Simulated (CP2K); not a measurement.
# r2SCAN/TZV2P-MOLOPT-SCAN-GTH (core potential) run of C2H3N (acetonitrile)

Aim: the energy change on altering one bond length of C2H3N (acetonitrile) at r2SCAN/TZV2P-MOLOPT-SCAN-GTH (core potential), from 2 runs. 

The results are computed with CP2K 2026.2.

1 further run of the same task is left out (set aside as unsound or not needed).

**What was measured.**

From NIST CCCBDB, for the gas: dipole moment 3.92 D.

The runs below are set against these values where they give the same quantity.

## Step 1: The structure to begin with

C2H3N: 6 atoms, total charge 0, spin state singlet. As SMILES, `CC#N`. Geometry: relaxed at PBE0-D4/def2-TZVP.

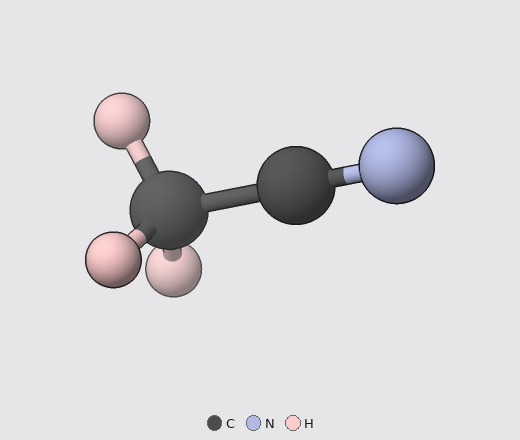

The structure, seen from a chosen angle (carbon dark grey, nitrogen light blue, hydrogen pink).

## Step 2: The energy at r2SCAN/TZV2P-MOLOPT-SCAN-GTH (core potential)

run.inp reads:

```
&GLOBAL
  PROJECT run
  RUN_TYPE ENERGY
  PRINT_LEVEL MEDIUM
&END

&FORCE_EVAL
  METHOD Quickstep
  &DFT
    BASIS_SET_FILE_NAME BASIS_MOLOPT_UZH
    POTENTIAL_FILE_NAME POTENTIAL_UZH
    &QS
      METHOD GPW
      EPS_DEFAULT 1.0E-10
    &END
    # real-space grids
    &MGRID
      CUTOFF 550
      REL_CUTOFF 50
      NGRIDS 4
    &END
    &POISSON
      PERIODIC NONE
      POISSON_SOLVER MULTIPOLE
    &END
    # SCF settings
    &SCF
      SCF_GUESS ATOMIC
      EPS_SCF 1.0E-06
      MAX_SCF 80
      ADDED_MOS 10
      &DIAGONALIZATION
        ALGORITHM STANDARD
      &END
      &MIXING
        METHOD DIRECT_P_MIXING
        ALPHA 0.4
      &END
    &END
    # exchange and correlation
    &XC
      &XC_FUNCTIONAL
        &MGGA_X_R2SCAN
        &END
        &MGGA_C_R2SCAN
        &END
      &END
    &END
    &PRINT
      &MOMENTS
        PERIODIC F
        REFERENCE COM
        MAX_MOMENT 1
      &END
      &MO ON
        ENERGIES T
        OCCUPATION_NUMBERS T
        NDIGITS 6
        &EACH
          QS_SCF 0
        &END
        ADD_LAST NUMERIC
      &END
      &HIRSHFELD OFF
      &END
    &END
  &END
  # atoms, cell and kinds
  &SUBSYS
    &CELL
      ABC 9.5 9.7 9.1
      PERIODIC NONE
    &END
    &COORD
      SCALED T
      C    0.47460684   0.54543866   0.49135165
      C    0.56259211   0.44260258   0.56141209
      N    0.63234895   0.36106134   0.61695165
      H    0.51640263   0.57095000   0.38304835
      H    0.36765105   0.50623763   0.47871978
      H    0.47147526   0.63893866   0.55790330
    &END
    &KIND C
      BASIS_SET TZV2P-MOLOPT-SCAN-GTH-q4
      POTENTIAL GTH-SCAN-q4
    &END
    &KIND N
      BASIS_SET TZV2P-MOLOPT-SCAN-GTH-q5
      POTENTIAL GTH-SCAN-q5
    &END
    &KIND H
      BASIS_SET TZV2P-MOLOPT-SCAN-GTH-q1
      POTENTIAL GTH-SCAN-q1
    &END
  &END
&END
```

Launch:

```console
$ OMP_NUM_THREADS=1 cp2k.psmp -i run.inp -o run.out
```

Standard output:

```text
CP2K| version string:                                       CP2K version 2026.2
[...]
 GLOBAL| Method name                                                        CP2K
[...]
 GLOBAL| Run type                                                         ENERGY
[...]
 DFT| Spin restricted Kohn-Sham (RKS) calculation                            RKS
 DFT| Multiplicity                                                             1
[...]
 DFT| Charge                                                                   0
[...]
 FUNCTIONAL| MGGA_X_R2SCAN:
[...]
 FUNCTIONAL| MGGA_C_R2SCAN:
[...]
 QS| Method:                                                                 GPW
[...]
 QS| Density cutoff [a.u.]:                                                275.0
[...]
 QS| Relative density cutoff [a.u.]:                                        25.0
[...]
                             - Atoms:                                          6
[...]
                             - Spherical basis functions:                    129
[...]
 Number of electrons:                                                         16
[...]
     1 P_Mix/Diag. 0.40E+00    2.0     0.93981807       -22.5768435672 -2.26E+01
[...]
    14 DIIS/Diag.  0.14E-05    2.3     0.00000073       -23.0596032051 -5.60E-11
  *** SCF run converged in    14 steps ***
[...]
  Overlap energy of the core charge distribution:               0.00000806215122
  Self energy of the core charge distribution:                -55.92875967165536
  Core Hamiltonian energy:                                     16.91208192243198
  Hartree energy:                                              22.93453562951131
  Exchange-correlation energy:                                 -6.97746914751307
  Total energy:                                               -23.05960320507391
[...]
                     Mulliken Population Analysis
 #  Atom  Element  Kind  Atomic population                           Net charge
       1     C        1          3.770155                              0.229845
       2     C        1          4.147010                             -0.147010
       3     N        2          5.118453                             -0.118453
       4     H        3          0.988197                              0.011803
       5     H        3          0.988076                              0.011924
       6     H        3          0.988109                              0.011891
 # Total charge                             16.000000                  0.000000
[...]
  Dipole moment [Debye]
    X= -0.2366781E+01 Y=  0.2823406E+01 Z= -0.1809027E+01  Total=      4.1043698
 ENERGY| Total FORCE_EVAL ( QS ) energy [hartree]            -23.059603205073913
[...]
```

Run time: 34 s. Hardware: 1 thread of Arm Neoverse V2, shared host; peak memory 1.1 GiB.

## Step 3: The distorted shape, same level

run.inp reads:

```
&GLOBAL
   PROJECT_NAME run
   RUN_TYPE ENERGY
   PRINT_LEVEL MEDIUM
&END GLOBAL

&FORCE_EVAL
   METHOD QS
   &DFT
      BASIS_SET_FILE_NAME BASIS_MOLOPT_UZH
      POTENTIAL_FILE_NAME POTENTIAL_UZH
      &QS
         METHOD GPW
         EPS_DEFAULT 1.0E-10
      &END QS
      &MGRID
         CUTOFF 550
         REL_CUTOFF 50
         NGRIDS 4
      &END MGRID
      &POISSON
         PERIODIC NONE
         POISSON_SOLVER MULTIPOLE
      &END POISSON
      &SCF
         SCF_GUESS ATOMIC
         EPS_SCF 1.0E-06
         MAX_SCF 100
         ADDED_MOS 5
         &DIAGONALIZATION
            ALGORITHM STANDARD
         &END DIAGONALIZATION
         &MIXING
            METHOD BROYDEN_MIXING
            ALPHA 0.2
            NBUFFER 4
         &END MIXING
      &END SCF
      &XC
         &XC_FUNCTIONAL
            &MGGA_X_R2SCAN
            &END MGGA_X_R2SCAN
            &MGGA_C_R2SCAN
            &END MGGA_C_R2SCAN
         &END XC_FUNCTIONAL
      &END XC
      &PRINT
         &MOMENTS
            PERIODIC F
            REFERENCE COM
            MAX_MOMENT 1
         &END MOMENTS
         &MO ON
            ENERGIES T
            OCCUPATION_NUMBERS T
            NDIGITS 6
            &EACH
               QS_SCF 0
            &END EACH
            ADD_LAST NUMERIC
         &END MO
         &HIRSHFELD OFF
         &END HIRSHFELD
      &END PRINT
   &END DFT
   &SUBSYS
      &CELL
         ABC 9.9 10.2 9.4
         PERIODIC NONE
      &END CELL
      &COORD
         C     -0.698877     0.834063    -0.533050
         C      0.554920    -0.662210     0.423280
         N      1.217610    -1.453160     0.928690
         H     -0.301817     1.081523    -1.518610
         H     -1.714957     0.453813    -0.648000
         H     -0.728627     1.741013     0.072570
      &END COORD
      &TOPOLOGY
         &CENTER_COORDINATES
         &END CENTER_COORDINATES
      &END TOPOLOGY
      &KIND C
         BASIS_SET TZV2P-MOLOPT-SCAN-GTH-q4
         POTENTIAL GTH-SCAN-q4
      &END KIND
      &KIND N
         BASIS_SET TZV2P-MOLOPT-SCAN-GTH-q5
         POTENTIAL GTH-SCAN-q5
      &END KIND
      &KIND H
         BASIS_SET TZV2P-MOLOPT-SCAN-GTH-q1
         POTENTIAL GTH-SCAN-q1
      &END KIND
   &END SUBSYS
&END FORCE_EVAL
```

Launch:

```console
$ OMP_NUM_THREADS=1 cp2k.psmp run.inp > run.out
```

Standard output:

```text
CP2K| version string:                                       CP2K version 2026.2
[...]
 GLOBAL| Method name                                                        CP2K
[...]
 GLOBAL| Run type                                                         ENERGY
[...]
 DFT| Spin restricted Kohn-Sham (RKS) calculation                            RKS
 DFT| Multiplicity                                                             1
[...]
 DFT| Charge                                                                   0
[...]
 FUNCTIONAL| MGGA_X_R2SCAN:
[...]
 FUNCTIONAL| MGGA_C_R2SCAN:
[...]
 QS| Method:                                                                 GPW
[...]
 QS| Density cutoff [a.u.]:                                                275.0
[...]
 QS| Relative density cutoff [a.u.]:                                        25.0
[...]
                             - Atoms:                                          6
[...]
                             - Spherical basis functions:                    129
[...]
 Number of electrons:                                                         16
[...]
     1 NoMix/Diag. 0.20E+00    2.1     0.89319421       -22.3702491004 -2.24E+01
[...]
    32 Broy./Diag. 0.20E+00    2.7     0.00000045       -22.9507113054  4.23E-07
  *** SCF run converged in    32 steps ***
[...]
  Overlap energy of the core charge distribution:               0.00000801851788
  Self energy of the core charge distribution:                -55.92875967165536
  Core Hamiltonian energy:                                     16.44120340202653
  Hartree energy:                                              23.33415422316103
  Exchange-correlation energy:                                 -6.79731727741098
  Total energy:                                               -22.95071130536090
[...]
                     Mulliken Population Analysis
 #  Atom  Element  Kind  Atomic population                           Net charge
       1     C        1          3.688045                              0.311955
       2     C        1          4.277567                             -0.277567
       3     N        2          5.109397                             -0.109397
       4     H        3          0.974964                              0.025036
       5     H        3          0.974991                              0.025009
       6     H        3          0.975037                              0.024963
 # Total charge                             16.000000                  0.000000
[...]
  Dipole moment [Debye]
    X= -0.3010072E+01 Y=  0.3590737E+01 Z= -0.2300789E+01  Total=      5.2199192
 ENERGY| Total FORCE_EVAL ( QS ) energy [hartree]            -22.950711305360905
[...]
```

It took 84 s on 1 thread of Arm Neoverse V2, shared host; peak memory 1.7 GiB.

## Step 4: Results

At r2SCAN/TZV2P-MOLOPT-SCAN-GTH (core potential):

```
                                                         quantity         value
                                        first shape: total energy  -23.05960 Eh
                                       first shape: dipole moment        4.10 D
                                         first shape: HOMO energy      -8.37 eV
                                         first shape: LUMO energy       0.15 eV
                                       first shape: HOMO–LUMO gap       8.52 eV
                                    distorted shape: total energy  -22.95071 Eh
                                   distorted shape: dipole moment        5.22 D
                                     distorted shape: HOMO energy      -8.54 eV
                                     distorted shape: LUMO energy      -3.69 eV
                                   distorted shape: HOMO–LUMO gap       4.85 eV
energy change with the C1–C2 bond stretched from 1.449 to 2.174 Å      2.963 eV
```

What this shows: With the C1–C2 bond stretched from 1.449 to 2.174 Å the energy rises by 2.96 eV (68 kcal/mol). The first shape isn't relaxed at this level, so the change isn't measured from a minimum. Experiment gives 3.92 D for the dipole moment (NIST CCCBDB), so the computed value is 0.18 D (5 %) too high.
